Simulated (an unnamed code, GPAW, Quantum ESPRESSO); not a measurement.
# Simulated XPS, UPS and emission spectra of NaH, part 4 of 8

Aim: the valence spectrum of NaH from He I to hard X-rays, and which orbitals make each feature.

unnamed code, Quantum ESPRESSO 7.5 and GPAW 26.7.0; DFT, LDA, plane-wave PAW, default files, scalar-relativistic (the session's first sound run).

So far. Step 3 (With PBEsol): At this level the gap is 3.52 eV on the path. Step 4 (Quantum ESPRESSO: self-consistent run): At this level the gap is 3.37 eV on the k-mesh of the self-consistent run, which can miss the band edges.

## (6) Projected DOS and spectra

Level of this step: DFT, LDA, plane waves, ultrasoft GBRV pseudopotentials, scalar-relativistic (Quantum ESPRESSO).

projwfc.x splits the states by atom and shell, which the spectra need, since each shell has its own cross section.

File projwfc.in:

```
&projwfc
  prefix = 'pes'
  outdir = './tmp'
  filpdos = 'pes'
  ngauss = 0
  degauss = 0.00735
  DeltaE = 0.05
  Emin = -28.15
  Emax = 13.85
/
```

Run with:

```
> OMP_NUM_THREADS=1 mpirun -n 4 projwfc.x -nk 4 -in projwfc.in > projwfc.out
```

Output:

```text
[banner, memory and clock lines left out]
Program PROJWFC v.7.5 starts

          URL

     ./tmp/pes.save/

     IMPORTANT: XC functional enforced from input :
     Exchange-correlation= PZ
                           (   1   1   0   0   0   0   0)
     Any further DFT definition will be discarded
     Please, verify this is what you really want

     G-vector sticks info

     Gaussian broadening (read from input): ngauss,degauss=   0    0.007350

     Calling projwave ....

  Problem Sizes
  natomwfc =            6
  nbnd     =           13
  nkstot   =          256
  npwx     =          871
  nkb      =           15

     Atomic states used for projection
     (read from pseudopotential files):

     state #   1: atom   1 (Na ), wfc  1 (l=0 m= 1)
     state #   2: atom   1 (Na ), wfc  2 (l=1 m= 1)
     state #   3: atom   1 (Na ), wfc  2 (l=1 m= 2)
     state #   4: atom   1 (Na ), wfc  2 (l=1 m= 3)
     state #   5: atom   1 (Na ), wfc  3 (l=0 m= 1)
     state #   6: atom   2 (H  ), wfc  1 (l=0 m= 1)

 k =   0.0000000000  0.0000000000  0.0000000000
==== e(   1) =   -49.39288 eV ====
     psi = 0.966*[#   1]+0.030*[#   5]+0.004*[#   6]
    |psi|^2 = 1.000
==== e(   2) =   -21.86092 eV ====
     psi = 0.333*[#   2]+0.333*[#   3]+0.333*[#   4]
    |psi|^2 = 1.000
==== e(   3) =   -21.86092 eV ====
     psi = 0.333*[#   2]+0.333*[#   3]+0.333*[#   4]
    |psi|^2 = 1.000
==== e(   4) =   -21.86092 eV ====
     psi = 0.333*[#   2]+0.333*[#   3]+0.333*[#   4]
    |psi|^2 = 1.000
==== e(   5) =    -3.32533 eV ====
     psi = 0.633*[#   5]+0.335*[#   6]+0.032*[#   1]
    |psi|^2 = 1.000
==== e(   6) =    10.50591 eV ====
     psi = 0.653*[#   6]+0.331*[#   5]+0.002*[#   1]
    |psi|^2 = 0.986
==== e(   7) =    15.35723 eV ====

    |psi|^2 = 0.000
==== e(   8) =    15.35723 eV ====

    |psi|^2 = 0.000
==== e(   9) =    15.35723 eV ====

    |psi|^2 = 0.000
==== e(  10) =    16.30642 eV ====

    |psi|^2 = 0.000
==== e(  11) =    16.30642 eV ====

    |psi|^2 = 0.000
==== e(  12) =    16.30642 eV ====

    |psi|^2 = 0.000
==== e(  13) =    17.34652 eV ====

    |psi|^2 = 0.000

 k =   0.0353553391  0.0353553391 -0.0353553391
==== e(   1) =   -49.39272 eV ====
     psi = 0.967*[#   1]+0.029*[#   5]+0.004*[#   6]
    |psi|^2 = 1.000
==== e(   2) =   -21.86311 eV ====
     psi = 0.333*[#   2]+0.333*[#   3]+0.333*[#   4]
    |psi|^2 = 1.000
==== e(   3) =   -21.86118 eV ====
     psi = 0.333*[#   2]+0.333*[#   3]+0.333*[#   4]
    |psi|^2 = 1.000
[...]
psi = 0.333*[#   2]+0.333*[#   3]+0.333*[#   4]
[...]
psi = 0.629*[#   5]+0.339*[#   6]+0.031*[#   1]
[...]
psi = 0.642*[#   6]+0.332*[#   5]+0.002*[#   1]
[...]
psi = 0.003*[#   6]+0.002*[#   5]
[...]
psi = 0.003*[#   6]+0.001*[#   5]
[...]
k =   0.0707106781  0.0707106781 -0.0707106781
[...]
psi = 0.969*[#   1]+0.027*[#   5]+0.004*[#   6]
[...]
psi = 0.333*[#   2]+0.333*[#   3]+0.333*[#   4]
[...]
psi = 0.333*[#   2]+0.333*[#   3]+0.333*[#   4]
[...]
psi = 0.333*[#   2]+0.333*[#   3]+0.333*[#   4]
[...]
psi = 0.023*[#   6]+0.012*[#   5]
[...]
psi = 0.006*[#   6]+0.004*[#   5]
[...]
psi = 0.001*[#   6]
[...]
k =   0.1060660172  0.1060660172 -0.1060660172
[...]
psi = 0.332*[#   2]+0.332*[#   3]+0.332*[#   4]+0.002*[#   5]
[...]
psi = 0.066*[#   6]+0.040*[#   5]
[...]
psi = 0.008*[#   6]+0.005*[#   5]
[...]
k =   0.1414213562  0.1414213562 -0.1414213562
[...]
psi = 0.332*[#   2]+0.332*[#   3]+0.332*[#   4]+0.003*[#   5]+0.001*[#   6]

[...]
psi = 0.565*[#   5]+0.411*[#   6]+0.020*[#   1]+0.001*[#   2]+0.001*[#   3]
          +0.001*[#   4]
[...]
psi = 0.109*[#   6]+0.074*[#   5]
[...]
psi = 0.008*[#   6]+0.005*[#   5]
[...]
k =   0.1767766953  0.1767766953 -0.1767766953
[...]
psi = 0.331*[#   2]+0.331*[#   3]+0.331*[#   4]+0.004*[#   5]+0.002*[#   6]

[...]
psi = 0.518*[#   5]+0.461*[#   6]+0.014*[#   1]+0.002*[#   2]+0.002*[#   3]
          +0.002*[#   4]
[...]
psi = 0.389*[#   6]+0.350*[#   5]
[...]
psi = 0.127*[#   6]+0.102*[#   5]
[...]
psi = 0.005*[#   6]+0.003*[#   5]
[...]
k =   0.2121320344  0.2121320344 -0.2121320344
[...]
psi = 0.331*[#   2]+0.331*[#   3]+0.331*[#   4]+0.004*[#   5]+0.003*[#   6]

[...]
psi = 0.531*[#   6]+0.453*[#   5]+0.009*[#   1]+0.002*[#   2]+0.002*[#   3]
          +0.002*[#   4]
[...]
psi = 0.405*[#   5]+0.330*[#   6]
[...]
psi = 0.120*[#   6]+0.118*[#   5]
[...]
psi = 0.002*[#   6]
[...]
k =   0.2474873734  0.2474873734 -0.2474873734
[...]
psi = 0.996*[#   1]+0.003*[#   6]
[...]
psi = 0.331*[#   2]+0.331*[#   3]+0.331*[#   4]+0.004*[#   6]+0.003*[#   5]

[...]
psi = 0.626*[#   6]+0.360*[#   5]+0.004*[#   1]+0.003*[#   2]+0.003*[#   3]
          +0.003*[#   4]
[...]
psi = 0.505*[#   5]+0.262*[#   6]
[...]
psi = 0.115*[#   5]+0.096*[#   6]
[...]
k =   0.2828427125  0.2828427125 -0.2828427125
[...]
psi = 0.331*[#   2]+0.331*[#   3]+0.331*[#   4]+0.005*[#   6]+0.002*[#   5]

[...]
psi = 0.751*[#   6]+0.231*[#   5]+0.002*[#   2]+0.002*[#   3]+0.002*[#   4]
          +0.001*[#   1]
[...]
psi = 0.003*[#   5]
[...]
k =   0.3181980515  0.3181980515 -0.3181980515
[...]
psi = 0.331*[#   2]+0.331*[#   3]+0.331*[#   4]+0.006*[#   6]
[...]
psi = 0.891*[#   6]+0.080*[#   5]+0.002*[#   2]+0.002*[#   3]+0.002*[#   4]

[...]
psi = 0.008*[#   5]
[...]
k =  -0.3535533906 -0.3535533906  0.3535533906
[...]
psi = 0.331*[#   2]+0.331*[#   3]+0.331*[#   4]+0.007*[#   6]
[...]
psi = 0.962*[#   6]+0.002*[#   2]+0.002*[#   3]+0.002*[#   4]
[...]
psi = 0.028*[#   6]
[...]
psi = 0.011*[#   5]
[...]
k =   0.0707106781 -0.0000000000  0.0000000000
[...]
k =   0.1060660172  0.0353553391 -0.0353553391
[...]
k =   0.1414213562  0.0707106781 -0.0707106781
[...]
psi = 0.333*[#   2]+0.333*[#   3]+0.333*[#   4]+0.002*[#   5]
[...]
psi = 0.001*[#   6]
[...]
k =   0.1767766953  0.1060660172 -0.1060660172
[...]
psi = 0.332*[#   2]+0.332*[#   3]+0.332*[#   4]+0.003*[#   5]+0.001*[#   6]

[...]
psi = 0.573*[#   5]+0.402*[#   6]+0.021*[#   1]+0.001*[#   2]+0.001*[#   3]
          +0.001*[#   4]
[...]
psi = 0.002*[#   6]
[...]
k =   0.2121320344  0.1414213562 -0.1414213562
[...]
psi = 0.332*[#   2]+0.332*[#   3]+0.332*[#   4]+0.004*[#   5]+0.002*[#   6]

[...]
psi = 0.531*[#   5]+0.447*[#   6]+0.016*[#   1]+0.002*[#   2]+0.002*[#   3]
          +0.002*[#   4]
[...]
psi = 0.331*[#   2]+0.331*[#   3]+0.331*[#   4]+0.004*[#   5]+0.003*[#   6]

[...]
+0.002*[#   4]
[...]
+0.002*[#   4]
[...]
psi = 0.001*[#   5]
[...]
+0.002*[#   1]
[...]
psi = 0.002*[#   5]
[...]
psi = 0.001*[#   5]
[...]
psi = 0.004*[#   5]
[...]
psi = 0.004*[#   5]
[...]
psi = 0.001*[#   5]
[...]
psi = 0.331*[#   2]+0.331*[#   3]+0.331*[#   4]+0.006*[#   6]
[...]
psi = 0.007*[#   5]
[...]
psi = 0.007*[#   5]
[...]
psi = 0.331*[#   2]+0.331*[#   3]+0.331*[#   4]+0.006*[#   6]
[...]
+0.002*[#   4]
[...]
+0.002*[#   4]
[...]
+0.002*[#   4]
[...]
+0.002*[#   4]
[...]
psi = 0.332*[#   2]+0.332*[#   3]+0.332*[#   4]+0.002*[#   5]
[...]
+0.001*[#   4]
[...]
psi = 0.333*[#   2]+0.333*[#   3]+0.333*[#   4]+0.001*[#   5]
[...]
psi = 0.333*[#   2]+0.333*[#   3]+0.333*[#   4]+0.001*[#   5]
[...]
psi = 0.332*[#   2]+0.332*[#   3]+0.332*[#   4]+0.002*[#   5]
[...]
psi = 0.332*[#   2]+0.332*[#   3]+0.332*[#   4]+0.003*[#   5]
[...]
+0.001*[#   4]
[...]
psi = 0.331*[#   2]+0.331*[#   3]+0.331*[#   4]+0.006*[#   6]
[...]
psi = 0.331*[#   2]+0.331*[#   3]+0.331*[#   4]+0.006*[#   6]
[...]
psi = 0.332*[#   2]+0.332*[#   3]+0.332*[#   4]+0.002*[#   5]
[...]
psi = 0.332*[#   2]+0.332*[#   3]+0.332*[#   4]+0.002*[#   5]
[...]
psi = 0.331*[#   2]+0.331*[#   3]+0.331*[#   4]+0.005*[#   6]
[...]
psi = 0.332*[#   2]+0.332*[#   3]+0.332*[#   4]+0.004*[#   6]
[...]
psi = 0.332*[#   2]+0.332*[#   3]+0.332*[#   4]+0.004*[#   6]
[...]
psi = 0.332*[#   2]+0.332*[#   3]+0.332*[#   4]+0.004*[#   6]
[...]
+0.002*[#   4]
[...]
psi = 0.331*[#   2]+0.331*[#   3]+
[... cut ...]
) =    21.36381 eV ====
[...]
psi = 0.333*[#   2]+0.333*[#   3]+0.333*[#   4]+0.002*[#   6]
[...]
+0.002*[#   4]
[...]
+0.002*[#   4]
[...]
+0.002*[#   4]
[...]
k =   0.3889087297  0.2474873734 -0.1060660172
[...]
+0.002*[#   1]
[...]
k =  -0.2828427125 -0.4242640687  0.5656854249
[...]
k =  -0.2474873734 -0.3889087297  0.5303300859
[...]
psi = 0.332*[#   2]+0.332*[#   3]+0.332*[#   4]+0.005*[#   6]
[...]
psi = 0.909*[#   6]+0.062*[#   5]+0.002*[#   2]+0.002*[#   3]+0.002*[#   4]

[...]
k =  -0.2121320344 -0.3535533906  0.4949747468
[...]
psi = 0.332*[#   2]+0.332*[#   3]+0.332*[#   4]+0.005*[#   6]
[...]
psi = 0.963*[#   6]+0.002*[#   2]+0.002*[#   3]+0.002*[#   4]
[...]
psi = 0.007*[#   6]
[...]
psi = 0.023*[#   5]
[...]
psi = 0.002*[#   6]
[...]
k =   0.3535533906  0.1414213562  0.0000000000
[...]
psi = 0.331*[#   2]+0.331*[#   3]+0.331*[#   4]+0.004*[#   5]+0.002*[#   6]

[...]
psi = 0.333*[#   2]+0.333*[#   3]+0.333*[#   4]
[...]
psi = 0.333*[#   2]+0.333*[#   3]+0.333*[#   4]
[...]
psi = 0.538*[#   6]+0.447*[#   5]+0.008*[#   1]+0.002*[#   2]+0.002*[#   3]
          +0.002*[#   4]
[...]
psi = 0.002*[#   6]
[...]
k =   0.3889087297  0.1767766953 -0.0353553391
[...]
psi = 0.995*[#   1]+0.004*[#   6]+0.001*[#   5]
[...]
psi = 0.331*[#   2]+0.331*[#   3]+0.331*[#   4]+0.004*[#   5]+0.002*[#   6]

[...]
psi = 0.333*[#   2]+0.333*[#   3]+0.333*[#   4]
[...]
psi = 0.333*[#   2]+0.333*[#   3]+0.333*[#   4]
[...]
psi = 0.603*[#   6]+0.384*[#   5]+0.004*[#   1]+0.002*[#   2]+0.002*[#   3]
          +0.002*[#   4]
[...]
psi = 0.001*[#   5]
[...]
psi = 0.038*[#   5]+0.026*[#   6]
[...]
psi = 0.001*[#   6]
[...]
psi = 0.005*[#   5]+0.004*[#   6]
[...]
k =   0.4242640687  0.2121320344 -0.0707106781
[...]
psi = 0.997*[#   1]+0.003*[#   6]
[...]
psi = 0.331*[#   2]+0.331*[#   3]+0.331*[#   4]+0.003*[#   5]+0.003*[#   6]

[...]
psi = 0.333*[#   2]+0.333*[#   3]+0.333*[#   4]
[...]
psi = 0.333*[#   2]+0.333*[#   3]+0.333*[#   4]
[...]
psi = 0.685*[#   6]+0.302*[#   5]+0.002*[#   2]+0.002*[#   3]+0.002*[#   4]
          +0.002*[#   1]
[...]
psi = 0.581*[#   5]+0.248*[#   6]
[...]
psi = 0.029*[#   5]+0.021*[#   6]
[...]
psi = 0.011*[#   5]
    |psi|^2 = 0.011
==== e(   9) =    14.33934 eV ====
     psi = 0.040*[#   5]+0.017*[#   6]
    |psi|^2 = 0.057
==== e(  10) =    15.87555 eV ====
     psi = 0.018*[#   5]+0.014*[#   6]
    |psi|^2 = 0.032
==== e(  11) =    17.84820 eV ====
     psi = 0.002*[#   5]
    |psi|^2 = 0.002
==== e(  12) =    20.25222 eV ====
     psi = 0.004*[#   5]+0.003*[#   6]
    |psi|^2 = 0.007
==== e(  13) =    22.55625 eV ====

    |psi|^2 = 0.002

 k =  -0.2474873734 -0.4596194078  0.6010407640
==== e(   1) =   -49.38606 eV ====
     psi = 0.996*[#   1]+0.002*[#   5]+0.002*[#   6]
    |psi|^2 = 1.000
==== e(   2) =   -21.93004 eV ====
     psi = 0.331*[#   2]+0.331*[#   3]+0.331*[#   4]+0.003*[#   6]+0.002*[#   5]

    |psi|^2 = 1.000
==== e(   3) =   -21.88996 eV ====
     psi = 0.333*[#   2]+0.333*
```

Numbers from this step:

```yaml
gap_from_the_dos_mesh: 3.362 eV
share_of_occupied_states_in_no_projected_shell: 0.003 of the occupied states in the window
```

The DOS has structure finer than the step of the table below, so its rows give means over 2.5 eV, whole bins alone (the curve runs from -24.1 to 13.5 eV). Peaks (eV: height): total -22.30: 28.4; H 1s -0.20: 1.26; Na 3s -1.50: 0.179, 4.80: 0.695, 9.10: 0.138; Na 3p* 10.00: 0.771, 10.70: 0.765, 11.40: 0.903, 11.90: 0.960; Na 2p -22.30: 28.4.

* holds the states left over by the projection beside any projected weight of its own. DOS against E, zero at the valence-band maximum; means over each step; values in states/eV/cell:

```
E (eV)   total     H 1s    Na 3s   Na 3p*  Na 2p
 -22.5    2.40  0.00222  0.00162        0   2.39
 -20.0       0        0        0        0      0
 -17.5       0        0        0        0      0
 -15.0       0        0        0        0      0
 -12.5       0        0        0        0      0
 -10.0       0        0        0        0      0
  -7.5       0        0        0        0      0
  -5.0  3.8e-4   1.3e-4   2.5e-4        0      0
  -2.5   0.300    0.168    0.129  0.00255      0
   0.0   0.499    0.446   0.0430   0.0105      0
   2.5  0.0258   6.2e-4   0.0237  0.00150      0
   5.0   0.704   0.0718    0.368    0.265      0
   7.5   0.608   0.0617   0.0991    0.447      0
  10.0   0.680   0.0224   0.0710    0.586      0
```

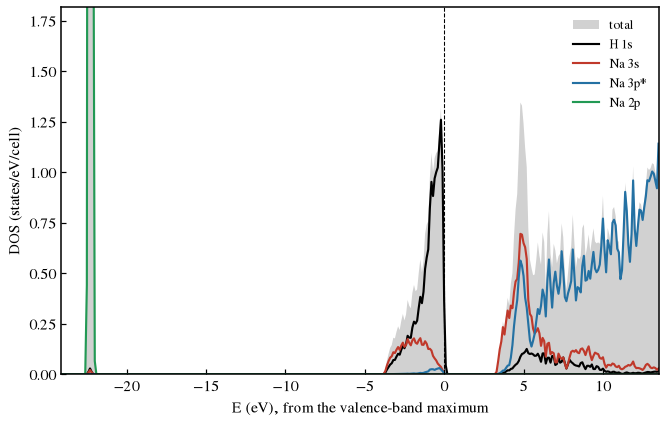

DOS against E. The peaks of deep states run off the scale.

(Part 4 of 8 ends here.)

[Logs are printed without paths, hosts, clocks, repeated set-up lines and the standing remarks that a program may print on its own settings, such as how far it seeks lower states.]

[Hosts, paths, dates, database ids (printed as entryN), source tags and the programs' standing remarks are cut or masked in the printed files.]

[Maps of the electrostatic potential energy from the unnamed code leave out the sawtooth potential of an applied field or a dipole correction, so their vacuum need not be flat; work functions include it.]

[Peak lists hold at most the 14 tallest peaks of each spectrum; further lines can be left out.]
